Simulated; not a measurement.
# Ga₂O₃: does the functional matter for S of holes?

Ga₂O₃ (space group C2/m, No. 12), a = 12.214 Å, b = 3.037 Å, c = 5.798 Å and β = 103.8°. The same cell, computed in the unnamed code with PBEsol, r²SCAN, PBE and LDA; rigid bands, constant relaxation time.

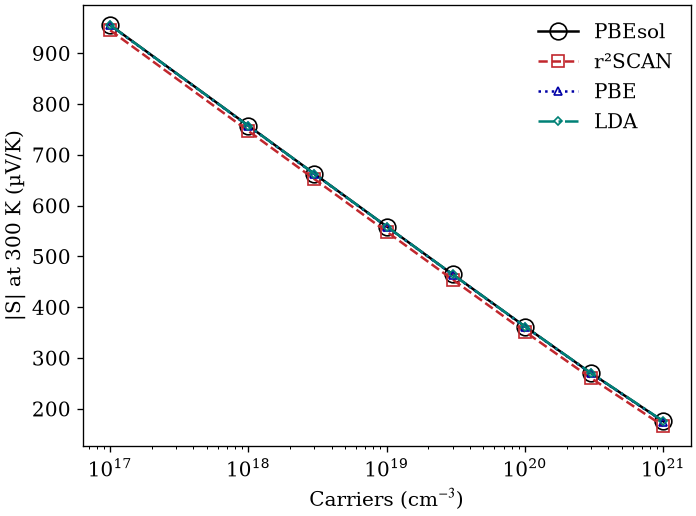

| functional | gap (eV) | |S| at 10²⁰ cm⁻³ (µV/K) |
| --- | --- | --- |
| PBEsol | 2.30 | 362 |
| r²SCAN | 3.06 | 352 |
| PBE | 2.40 | 361 |
| LDA | 2.29 | 362 |

The gap ranges from 2.29 to 3.06 eV, but |S| of holes at 10²⁰ cm⁻³ differs by only 10 µV/K: with one kind of carrier S depends on the shape of its own band edge, not on the gap.

Wall times in the study that this comes from, which may hold more runs than are used here (Ga2O3, 10 atoms), all on 4 threads of Arm Neoverse V1, shared host:

| program | run | level | k-mesh | cutoff | dense mesh | runs | wall time |
| --- | --- | --- | --- | --- | --- | --- | --- |
| unnamed code | SCF | PBEsol | 6×6×4 | 420 eV | – | 1 | 4.2 s |
| unnamed code | relaxation of atoms | PBEsol | 10×10×6 | 420 eV | – | 1 | 1.7 min |
| unnamed code | SCF, dense-mesh levels and bands, from a saved state | PBEsol | 10×10×6 | 420 eV | 12×12×8 | 1 | 34 s |
| unnamed code | SCF and states at listed k-points, from a saved state | PBEsol | 10×10×6 | 420 eV | – | 3 | 15 to 23 s each |
| unnamed code | SCF | PBE, spin-orbit | 10×10×6 | 420 eV | – | 2 | 2 to 2.6 min each |
| unnamed code | SCF, dense-mesh levels and bands, from a saved state | PBE, spin-orbit | 10×10×6 | 420 eV | 12×12×8 | 1 | 9.2 min |
| unnamed code | SCF and states at listed k-points, from a saved state | PBE, spin-orbit | 10×10×6 | 420 eV | – | 3 | 2.1 to 5 min each |
| BoltzTraP2 | BoltzTraP2 interpolation and integration | PBE, spin-orbit | – | – | 12×12×8 | 1 | 5.7 s |
| unnamed code | SCF | r2SCAN | 10×10×6 | 500 eV | – | 1 | 45 s |
| unnamed code | SCF, dense-mesh levels and bands, from a saved state | r2SCAN | 10×10×6 | 500 eV | 12×12×8 | 1 | 63 s |
| unnamed code | SCF and states at listed k-points, from a saved state | r2SCAN | 10×10×6 | 500 eV | – | 3 | 27 to 42 s each |
| unnamed code | SCF | PBE | 10×10×6 | 420 eV | – | 1 | 18 s |
| unnamed code | SCF, dense-mesh levels and bands, from a saved state | PBE | 10×10×6 | 420 eV | 12×12×8 | 1 | 32 s |
| unnamed code | SCF and states at listed k-points, from a saved state | PBE | 10×10×6 | 420 eV | – | 3 | 12 to 20 s each |
| unnamed code | SCF | LDA | 10×10×6 | 420 eV | – | 1 | 19 s |
| unnamed code | SCF, dense-mesh levels and bands, from a saved state | LDA | 10×10×6 | 420 eV | 12×12×8 | 1 | 31 s |
| unnamed code | SCF and states at listed k-points, from a saved state | LDA | 10×10×6 | 420 eV | – | 3 | 12 to 20 s each |

Each time is that of one step. Some steps read the files of earlier runs, which need not all be listed here.
